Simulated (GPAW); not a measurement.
Two runs on ZnCl2.

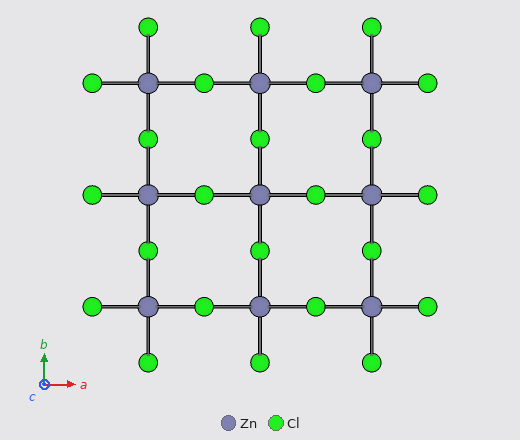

The structure (zinc blue, chlorine green). 3×3×1 cells are drawn. Some periodic images of atoms are drawn too.

The database entry behind the starting cell has ideal inner coordinates that were not refined, so it need not match the best structure at ambient conditions.

The cell holds 3 atoms: 1 Zn and 2 Cl. Its edges and angles: a = 3.700 Å, b = 3.700 Å, c = 13.700 Å, α = 90.0°, β = 90.0°, γ = 90.0°. It derives from ZnCl2. Vacuum lies along c.

```
Zn Cl
1.0
     3.70000    0.00000    0.00000
     0.00000    3.70000    0.00000
     0.00000    0.00000   13.70000
Zn Cl
1 2
Direct
  0.50000 0.50000 0.50000
  0.00000 0.50000 0.59735
  0.50000 0.00000 0.40265
```

The first (GPAW, one-shot HSE06 on LDA, PAW, 10×10×1 mesh, static) moved the gap on the mesh from 4.12 eV to 5.91 eV.

What gap does the second give (GPAW, one-shot PBE0 on LDA, PAW, 10×10×1 mesh, static)?

6.71 eV, that is +0.80 eV from the first. A hybrid holds a fixed share of exchange, and no screening is computed.

Measured cost of this study's runs, whether or not they are used above (GPAW, ZnCl2, 3 atoms, k-mesh 10×10×1, cutoff 600 eV), all on 4 MPI ranks of Arm Neoverse V1, shared host:

| run | level | wall time |
| --- | --- | --- |
| SCF | LDA | 19 s |
| hybrid levels | HSE06 on LDA | 7.1 s |
| hybrid levels | PBE0 on LDA | 8.6 s |

Each time is that of one step. Some steps read the files of earlier runs, which need not all be listed here.

[Paths, hosts, dates, memory and timing lines, banners, echoed tables and standing remarks are left out of the program output.]

[Logs are printed without paths, hosts, clocks, repeated set-up lines and the standing remarks that a program may print on its own settings, such as how far it seeks lower states.]

[Runs of the session that timed out or met a known fault of the program may be left out.]

[Hosts, paths, dates, database ids (printed as entryN), source tags and the programs' standing remarks are cut or masked in the printed files.]
